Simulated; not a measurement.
# Optical response of a layer of HgSe (model structure), part 2 of 2

Aim: how much light one layer of HgSe (model structure) absorbs, and at which energies. The structure is a model built here, which may or may not match a known phase.

DFT, PBE, plane-wave PAW, default files, scalar-relativistic, independent-particle optical response without local fields.

So far: Starting point; Relaxation.

## 3. Ground state and bands

First the ground state: is it a metal or has it a gap?

This step: DFT, PBE, plane-wave PAW, default files, scalar-relativistic, ground state.

The cell differs from the one that the last finished run ended in (c 30.002 → 18.230 Å).

Contents of input.yaml:

```yaml
crystal:
  lattice:
    - [4.5620580743, 0.0, 0.0]
    - [0.0, 4.5620580743, 0.0]
    - [0.0, 0.0, 18.23]
  atoms:
    - { symbol: Hg, position: [0.0, 0.5, 0.5] }
    - { symbol: Hg, position: [0.5, 0.0, 0.5] }
    - { symbol: Se, position: [0.0, 0.0, 0.4113927681] }
    - { symbol: Se, position: [0.5, 0.5, 0.5886072319] }
kpoints:
  mp_grid: { grid: [6, 6, 1] }
  band_path:
    path: [[0.5, 0.5, 0.0], [0.0, 0.0, 0.0], [0.0, 0.5, 0.0], [0.5, 0.5, 0.0]]
    npoints: 20
scf:
  occupations: { method: fermi_dirac, width: 0.05 }
  n_extra_bands: 8
hamiltonian:
  xc: pbe
  pseudopotentials: { kind: paw }
output:
  forces: true
  stress: true
  populations: true
  write_bands: true
  write_density: true
  write_potential: true
  elf: true
  volumetric_format: npy
```

Run with:

```bash
> dft run input.yaml --threads 4 --pin off --max-ram 8192MiB --backend cpu --events-out ev --progress --plain --runs-dir out
```

Numbers of over 12 decimals in the logs are rounded to 6 here.

The log of the run:

```text
[...]
Crystal: 4 atoms, lattice volume = 379.410 Å³
Basis set: ecut = 420 eV, 7421 PW (Γ), exchange–correlation on 64×64×250 points (8 copies of the dense FFT grid, shifted against one another)
Bands: 44, of which v1, the nominal top of the filled ones, is band 36 counted from 1 (35 counted from 0)
Symmetry: 16 space group operations
[...]
k-points: 10 of 36
[...]
SCF iter   1: F=—  HF=-38565.000003 eV  |F-HF|=—  |Δ(HF+E_count)|=         —  Δρ=2.15e-3  dr2=3.10e-2  ethr=1.77e-3  ⟨swp⟩=9.4  Hψ=1976  notcnv=0  defer=3
[...]
SCF iter   7: F=-38564.996354 eV  HF=-38564.996354 eV  |F-HF|=7.21e-9  |Δ(HF+E_count)|=   1.88e-7  Δρ=9.84e-7  dr2=4.85e-9  ethr=1.39e-10  ⟨swp⟩=19.0  Hψ=3322  notcnv=0
SCF 1 converged in 7 iterations: F = -38564.996354 eV  dr2 = 4.85e-9
[...]
NSCF: frozen V_eff on 61 k-points
WARN: The output density's exchange-correlation potential varies sharply where the density is thin. Do not read a vacuum level from v_tot or v_xc, or from such a field of the output density. On a cell that repeats whose density bears no net charge and no dipole along the vacuum's axis use v_es (v_loc + v_h of the components); under efield.dipole_correction with no amplitude use v_es + v_field, which holds any externa [...]
SCF converged after 7 iterations
Free energy (F): -38564.996354 eV
[...]
Internal energy: -38564.995899 eV  (E = F + TS)
E sigma→0 (E₀):  -38564.996127 eV
Entropy (-TS):   -0.000455 eV (-0.114 meV/atom)
Fermi energy:    -1.329648 eV
[...]
--- Forces (eV/Å), atoms counted from 1 ---
  atom   1  Hg     0.00000000     0.00000000     0.00000000
  atom   2  Hg     0.00000000     0.00000000    -0.00000000
  atom   3  Se     0.00000000     0.00000000     0.00586446
  atom   4  Se     0.00000000     0.00000000    -0.00586446
  max |Σ_I F_I| component: 4.25e-17 eV/Å
--- Stress (GPa, compression-positive) ---
        0.007242       0.000000       0.000000
        0.000000       0.007242       0.000000
        0.000000       0.000000      -0.008112
  P = ⅓ Tr σ = 0.0021 GPa (0.021 kbar)
--- Band table (eV; the first three rows and the last of 10) ---
  k-point 0: bands = [... 32 lower, -3.3011, -1.8683, -1.6123, -1.6123, -1.1136, -0.3112, 1.6607, 3.8944, ... 4 higher]
  k-point 1: bands = [... 32 lower, -3.0804, -1.9638, -1.9170, -1.6564, -0.4834, -0.0106, 2.2989, 3.5998, ... 4 higher]
  k-point 2: bands = [... 32 lower, -2.5991, -2.3325, -2.1037, -1.8133, -0.1094, 0.2370, 3.4728, 4.1317, ... 4 higher]
  k-point 9: bands = [... 32 lower, -3.5228, -3.5228, -3.3331, -3.3331, 1.3086, 1.3086, 2.4544, 2.4544, ... 4 higher]
--- Löwdin populations: 4 sites ---
  site symbol       q [e]
     0     Hg     19.0197
     1     Hg     19.0197
     2     Se     16.7394
     3     Se     16.7394
  spilling = 0.006691 (of n_electrons = 72.000000)
```

Wall time 4.5 s (4 threads of Intel Xeon Platinum 8559C (Emerald Rapids), shared host); peak memory 1 GiB.

This step gave:

```
free energy                  : -38564.9964 eV
Fermi energy                 : -1.330 eV
gap by band count            : 0.4987 eV
electrons                    : 72
symmetry operations          : 16
gap on the path              : 0.4987 eV
least direct gap on the path : 0.4987 eV
```

There is a gap, 0.50 eV on the path, so no carriers' term is needed. The cell is left with forces up to 0.01 eV/Å after its relaxation.

Electronic bands along the path, in eV, zero at the Fermi level; v1 is the highest filled band, c1 the lowest empty one:

```csv
point,v4,v3,v2,v1,c1,c2,c3,c4
M,-2.19,-2.19,-2.00,-2.00,2.64,2.64,3.78,3.78
Γ,-1.97,-0.54,-0.28,-0.28,0.22,1.02,2.99,5.22
X,-1.00,-1.00,-0.80,-0.80,1.45,1.45,5.34,5.34
M,-2.19,-2.19,-2.00,-2.00,2.64,2.64,3.78,3.78
```

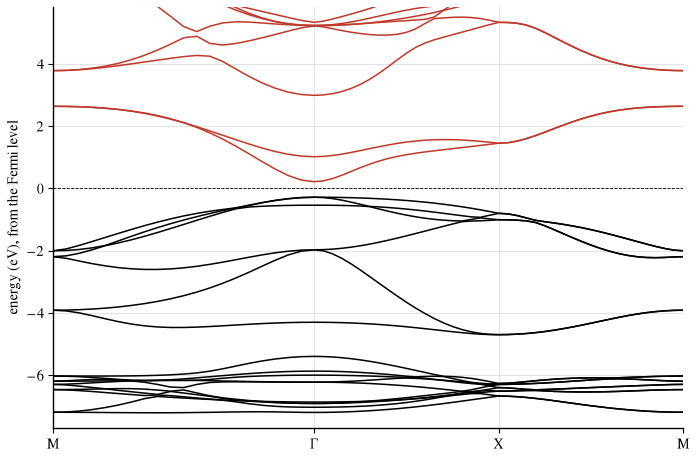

Electronic bands along the path; lines of filled and empty bands in two colours.

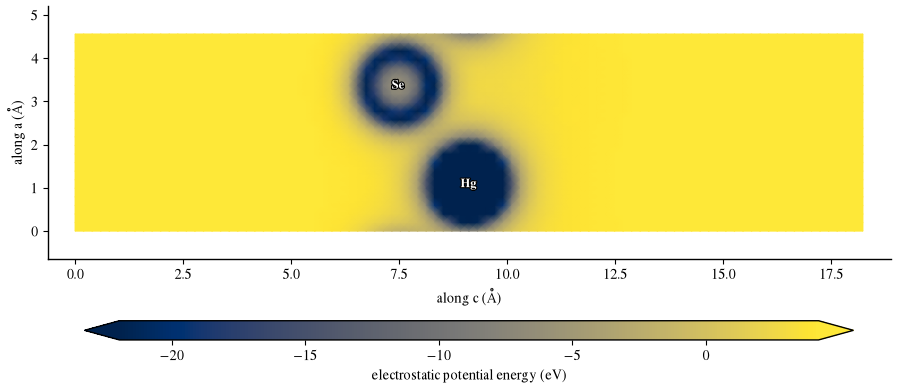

Electrostatic potential energy in the ca plane at fractional y = 0.000, with atoms of Hg and Se within 0.2 Å of it. With pseudopotentials it is smooth inside the atoms' cores, unlike the true potential. The map starts off the cell's origin, so that atoms lie inside it.

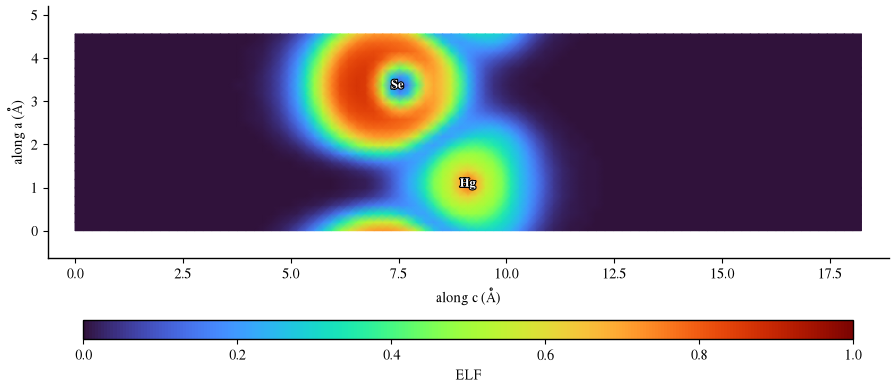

ELF in the ca plane at fractional y = 0.000, with atoms of Hg and Se within 0.2 Å of it. It is the smooth field of the valence electrons, not physical close to the nuclei. The map starts off the cell's origin, so that atoms lie inside it.

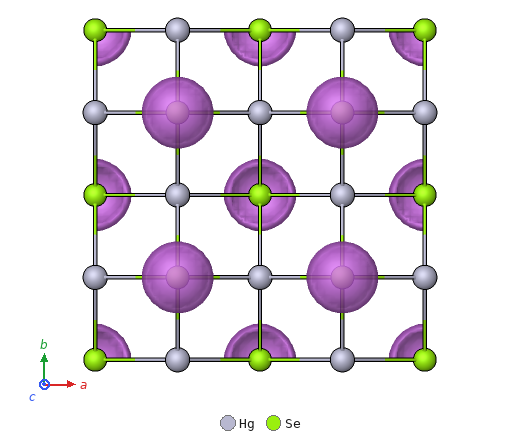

Surface of ELF = 0.78. 2×2×1 cells are drawn.

## 4. Spectrum

The spectrum is a sum over vertical transitions between filled and empty bands at the fixed density, so many empty bands are needed.

This step: DFT, PBE, plane-wave PAW, default files, scalar-relativistic, independent-particle optical response without local fields.

input.yaml, the sections that differ from step 3:

```yaml
kpoints:
  mp_grid: { grid: [6, 6, 1] }
scf:
  occupations: { method: fixed }
output:
  optics:
    e_range: [0, 10]
    de: 0.05
    sigma: 0.05
    nscf_kmesh: { grid: [10, 10, 1] }
    bands: { spectra_wanted_up_to: 10 }
# crystal, hamiltonian: as in step 3
```

The log of the run:

```text
[...]
Crystal: 4 atoms, lattice volume = 379.410 Å³
Basis set: ecut = 420 eV, 7421 PW (Γ)
Bands: 44, of which v1, the nominal top of the filled ones, is band 36 counted from 1 (35 counted from 0)
Symmetry: 16 space group operations
[...]
k-points: 10 of 36
[...]
SCF iter   1: F=—  HF=-38564.999555 eV  |F-HF|=—  |Δ(HF+E_count)|=         —  Δρ=2.18e-3  dr2=3.28e-2  ethr=1.77e-3  ⟨swp⟩=5.1  Hψ=1544  notcnv=0  defer=58
[...]
SCF iter  10: F=-38564.996379 eV  HF=-38564.996379 eV  |F-HF|=2.18e-11  |Δ(HF+E_count)|=  2.91e-11  Δρ=2.72e-8  dr2=3.07e-12  ethr=1.00e-12  ⟨swp⟩=17.6  Hψ=2154  notcnv=0
SCF 1 converged in 10 iterations: F = -38564.996379 eV  dr2 = 3.07e-12
[...]
output.optics: what the bands over the 72 summed would add to eps1, eps2 and the energy-loss function is held between a lower and an upper bound (12 Lanczos steps). eps1, eps2 and their loss function (loss_summed_bands) are given on every row as the summed bands alone make them. Along an axis, on a row where the two bounds hold the loss function to about 1 % of the greater of itself and 0.5 % of |1/eps|, its cell (loss_completed) is given, with the completed eps1 and eps2 that it is formed of (a cell that is left empty reads nan in the table and null in the record). The two bounds hold it so along every axis on all 201 rows up to 10.000 eV. [rest of the remark cut]
SCF converged after 10 iterations
Free energy (F): -38564.996379 eV
[...]
Internal energy: -38564.996379 eV  (E = F + TS)
E sigma→0 (E₀):  -38564.996379 eV
Fermi energy:    -1.612188 eV
[...]
--- Band table (eV; the first three rows and the last of 10) ---
  k-point 0: bands = [... 32 lower, -3.3011, -1.8682, -1.6122, -1.6122, -1.1140, -0.3112, 1.6605, 3.8943, ... 4 higher]
  k-point 1: bands = [... 32 lower, -3.0804, -1.9638, -1.9169, -1.6563, -0.4836, -0.0105, 2.2988, 3.6001, ... 4 higher]
  k-point 2: bands = [... 32 lower, -2.5990, -2.3324, -2.1037, -1.8132, -0.1096, 0.2370, 3.4727, 4.1309, ... 4 higher]
  k-point 9: bands = [... 32 lower, -3.5228, -3.5228, -3.3330, -3.3330, 1.3086, 1.3086, 2.4542, 2.4542, ... 4 higher]
```

It took 25 s on 4 threads; peak memory 1.6 GiB; 94 s of CPU time.

This step gave:

| Quantity | Value |
| --- | --- |
| static polarisability along x | 4.915 Å |
| onset (0.5 % absorbance, or the direct gap if higher) | 1.264 eV |
| strongest absorbance peak | 6.136 eV |
| peak absorbance | 21.54 % |
| least direct gap on the mesh | 0.4982 eV |
| bands summed | 72 |
| spectra valid up to | 14.19 eV |
| program's estimate of the k-sum error in Im epsilon | 0.08 % |
| electrons in the f-sum | 21.49 |

The absorbance of the free sheet, E ∥ x or y has structure finer than the step of the table below, so its rows give means over 1 eV, whole bins alone (the curve runs from 0 to 10 eV). Peaks (eV: height): 2.6: 17.1, 6.2: 21.4, 7.8: 11.8.

The absorbance of the free sheet, E ∥ x or y by photon energy; means over each step:

```csv
photon energy (eV),"absorbance of the free sheet, E ∥ x or y (%)"
1,0.519
2,6.84
3,8.71
4,3.25
5,5.31
6,16.5
7,8.49
8,8.63
9,4.60
```

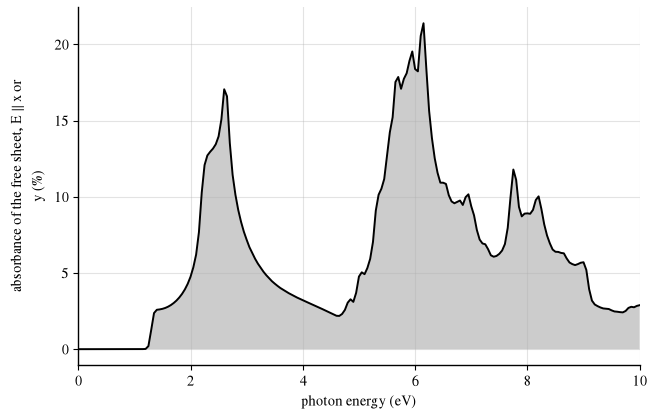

Absorbance of the free sheet, E ∥ x or y, plotted against photon energy.

The Im polarisability per area, E ∥ x or y has structure finer than the step of the table below, so its rows give means over 1 eV, whole bins alone (the curve runs from 0 to 10 eV). Peaks (eV: height): 2.6: 12.6, 6.2: 7.09.

The Im polarisability per area, E ∥ x or y by photon energy; means over each step:

```csv
photon energy (eV),"Im polarisability per area, E ∥ x or y (Å)"
1,0.599
2,5.57
3,5.44
4,1.34
5,1.75
6,5.30
7,2.12
8,1.87
9,0.857
```

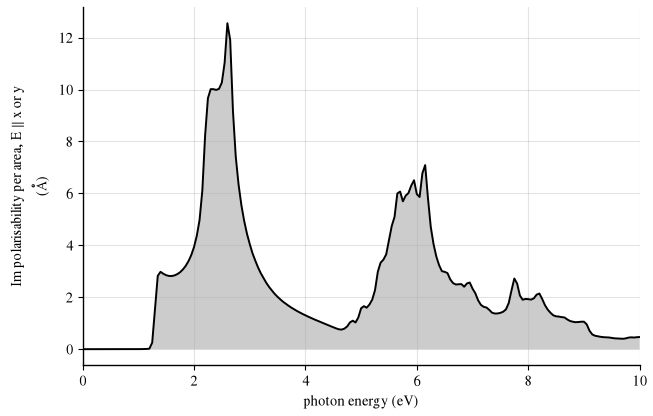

Im polarisability per area, E ∥ x or y against photon energy.

The Re polarisability per area, E ∥ x or y by photon energy:

```csv
photon energy (eV),"Re polarisability per area, E ∥ x or y (Å)"
0,4.91
1,6.01
2,7.86
3,-2.31
4,0.177
5,2.84
6,-0.282
7,-1.83
8,-1.18
9,-1.46
10,-0.681
```

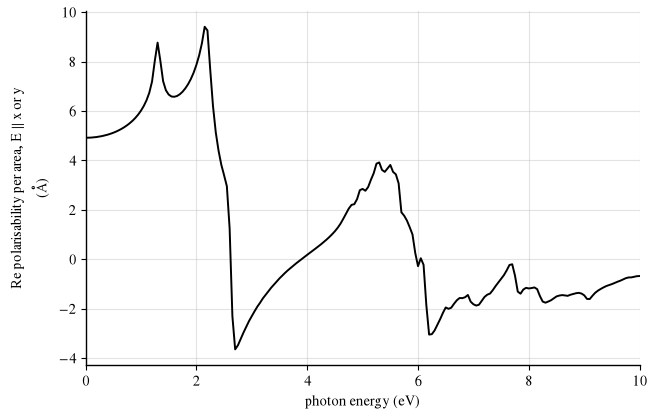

Re polarisability per area, E ∥ x or y against photon energy.

## 5. Static response with local fields

A static field by perturbation theory: the induced potential is included, and the Born charges come with it.

This step: DFT, PBE, plane-wave PAW, default files, scalar-relativistic, static field response by perturbation theory with local fields.

input.yaml, the sections that differ from step 4:

```yaml
crystal:
  lattice:
    - [4.5620580743, 0.0, 0.0]
    - [0.0, 4.5620580743, 0.0]
    - [0.0, 0.0, 18.23]
  atoms:
    - { symbol: Hg, position: [0.0, 0.5, 0.5] }
    - { symbol: Hg, position: [0.5, 0.0, 0.5] }
    - { symbol: Se, position: [0.0, 0.0, 0.4113927681] }
    - { symbol: Se, position: [0.5, 0.5, 0.5886072319] }
  periodic: [true, true, false]
dielectric: {}
# kpoints, scf, hamiltonian: as in step 4
# output: removed
```

The log of the run:

```text
[...]
Warning: crystal.symmetry: narrowed to the stabiliser of the run's FFT grids — unitary ops 16 → 8. A dielectric: run reduces its k-points by its symmetry operations and, unless it solves one direction alone, fills in the field directions that it does not solve by them, which is exact only for operations that map its FFT grids onto themselves: under any other, a row that it fills in would bear another direction's share of the grids' error, or an atom's Born charges a like atom's. Excluded: 8 operations. The run can therefore solve more perturbations, solve them on more k-points, or both, and cost more. [rest of the remark cut]
[...]
Crystal: 4 atoms, lattice volume = 629.808 Å³
Basis set: ecut = 420 eV, 12349 PW (Γ), exchange–correlation on 64×64×432 points (8 copies of the dense FFT grid, shifted against one another)
Bands: 44, of which v1, the nominal top of the filled ones, is band 36 counted from 1 (35 counted from 0)
Symmetry: 16 space group operations
k-points: 16 of 36 (irreducible under 2 space group operations, time reversal used)
[...]
SCF iter   1: F=—  HF=-38564.997758 eV  |F-HF|=—  |Δ(HF+E_count)|=         —  Δρ=1.62e-3  dr2=2.70e-2  ethr=1.77e-3  ⟨swp⟩=6.6  Hψ=3069  notcnv=0  defer=96
[...]
SCF iter  10: F=-38564.996282 eV  HF=-38564.996282 eV  |F-HF|=1.46e-11  |Δ(HF+E_count)|=  1.60e-10  Δρ=3.41e-8  dr2=5.52e-12  ethr=1.00e-12  ⟨swp⟩=41.3  Hψ=5063  notcnv=0
SCF 1 converged in 10 iterations: F = -38564.996282 eV  dr2 = 5.52e-12
[...]
DFPT response loops at Γ: preconditioner auto → none (the input reference at scf.mixing.eps_inf says where Resta's filter doesn't serve); β = 0.50; Broyden in place of MSR1
── the response to a field inside a basis, on 12×12×1 k-points: an SCF that follows is theirs, and a resumed run solves both again ──
Bands: 37, of which v1, the nominal top of the filled ones, is band 36 counted from 1 (35 counted from 0)
k-points: 21 of 144 (irreducible under 8 space group operations)
[...]
Eigensolver: Dense (21 Hₖ)
SCF iter   1: F=—  HF=-38564.961978 eV  |F-HF|=—  |Δ(HF+E_count)|=         —  Δρ=1.17e-4  dr2=5.86e-5  ethr=1.00e-1
[...]
SCF iter   4: F=-38564.961981 eV  HF=-38564.961981 eV  |F-HF|=1.75e-7  |Δ(HF+E_count)|=   5.66e-7  Δρ=3.00e-6  dr2=5.80e-8  ethr=2.07e-9
SCF 1 converged in 4 iterations: F = -38564.961981 eV  dr2 = 5.80e-8
[...]
SCF converged after 10 iterations
Free energy (F): -38564.996282 eV
[...]
Internal energy: -38564.996282 eV  (E = F + TS)
E sigma→0 (E₀):  -38564.996282 eV
Fermi energy:    -5.827985 eV
[...]
--- Band table (eV; the first three rows and the last of 16) ---
  k-point 0: bands = [... 32 lower, -7.5169, -6.0840, -5.8280, -5.8280, -5.3298, -4.5270, -2.5553, -0.3215, ... 4 higher]
  k-point 1: bands = [... 32 lower, -7.2962, -6.1795, -6.1327, -5.8721, -4.6994, -4.2263, -1.9171, -0.6235 (-0.6237°), ... 4 higher]
  k-point 2: bands = [... 32 lower, -6.8148, -6.5482, -6.3195, -6.0290, -4.3253, -3.9788, -0.7432 (-0.7432°), -0.0766 (-0.0768°), ... 4 higher]
  k-point 15: bands = [... 32 lower, -7.7386, -7.7386, -7.5488, -7.5488, -2.9072, -2.9072, -1.7615, -1.7615, ... 4 higher]
  ° read free of the cell's end (the report's vacuum.weakly_bound_levels)
--- Dielectric response (ions clamped): 3 representative field directions + reference, inside a basis on a mesh of 144 k-points (Σ response iterations 18) ---
  ε∞ (high-frequency dielectric tensor):
        2.853170     0.000000     0.000000
        0.000000     2.853170     0.000000
        0.000000     0.000000     1.164058
  α∞ (the layer's polarisability for a field applied outside it; Å, Gaussian; ε∞ is over the cell's 30.261 Å):
        4.462641     0.000000     0.000000
        0.000000     4.462641     0.000000
        0.000000     0.000000     0.395070
  Born effective charges Z* (e; rows j = field, columns β = displacement):
    site 0:
         3.32115   -0.00000   -0.00000
        -0.00000    3.32115    0.00000
        -0.00000   -0.00000    0.19976
    site 1:
         3.32115   -0.00000    0.00000
        -0.00000    3.32115    0.00000
         0.00000    0.00000    0.19976
    site 2:
        -3.32115    0.00000   -0.00000
         0.00000   -3.32115   -0.00000
        -0.00000    0.00000   -0.19976
    site 3:
        -3.32115    0.00000    0.00000
         0.00000   -3.32115    0.00000
         0.00000    0.00000   -0.19976
  Z* charge neutrality: 7.918e-3 e pre-enforcement
  solved inside a basis spanned on kpoints, on 12×12×1 k-points, its susceptibility summed on 14×14×1: ε∞ is read to err by 1.1e-2, Z* by 2.8e-2 e (field_mesh: kpoints solves on kpoints); Z* is corrected for what the basis lacks
```

Elapsed: 61 s, on 4 threads; peak memory 2.7 GiB; 3.8 min of CPU time.

This step gave:

* static polarisability along x: 4.463 Å

Polarisability per area with local fields (Å):

```
4.46 0.00 0.00
0.00 4.46 0.00
0.00 0.00 0.40
```

Diagonal elements. Born, by row:

```csv
atom,Z*xx (e),Z*yy (e),Z*zz (e)
Hg1,3.321,3.321,0.2
Hg2,3.321,3.321,0.2
Se3,-3.321,-3.321,-0.2
Se4,-3.321,-3.321,-0.2
```

The principal values of the polarisability per area with local fields are 0.40, 4.46 and 4.46 Å.

## 6. Summary of results

| Property | Result |
| --- | --- |
| gap on the path | 0.499 eV |
| least direct gap on the path | 0.499 eV |
| static polarisability along x | 4.91 Å |
| onset (0.5 % absorbance, or the direct gap if higher) | 1.26 eV |
| strongest absorbance peak | 6.14 eV |
| peak absorbance | 21.5 % |
| static polarisability along x (static response with local fields) | 4.46 Å |

What this shows: At this level (PBE, independent particles) the HgSe sheet has a static in-plane polarisability of 4.91 Å (4.46 Å with local fields) and absorbs 12.1 % of green light at normal incidence. The gap on the path is direct, 0.50 eV. The absorbance passes 0.5 % only at 1.26 eV, 0.77 eV above the least direct gap: the lowest transitions are weak or forbidden for this polarisation, or few states take part. In the base run the highest peak of the absorbance is 21.5 % of normally incident light, at 6.14 eV (E ∥ x, up to 10 eV). With local fields and the functional's kernel the static response is 4.46 against 4.91 for independent particles (-9 %). In the base spectrum excitons and phonon-assisted transitions are missing, and so are local fields; PBE gaps are as a rule too small, which pulls the onset down and the polarisability up, while the missing spin-orbit coupling works the other way with such heavy atoms. In the base run ε includes the program's bounded estimate of what the bands above those summed add. Spin-orbit coupling is left out although heavy atoms are present. In the base run the cell is 18.2 Å high, and the in-plane polarisability is (ε − 1) times that height over 4π; a run in another cell uses its own height.

[Logs are printed without paths, hosts, clocks, repeated set-up lines and the standing remarks that a program may print on its own settings, such as how far it seeks lower states.]

[Hosts, paths, dates, database ids (printed as entryN), source tags and the programs' standing remarks are cut or masked in the printed files.]
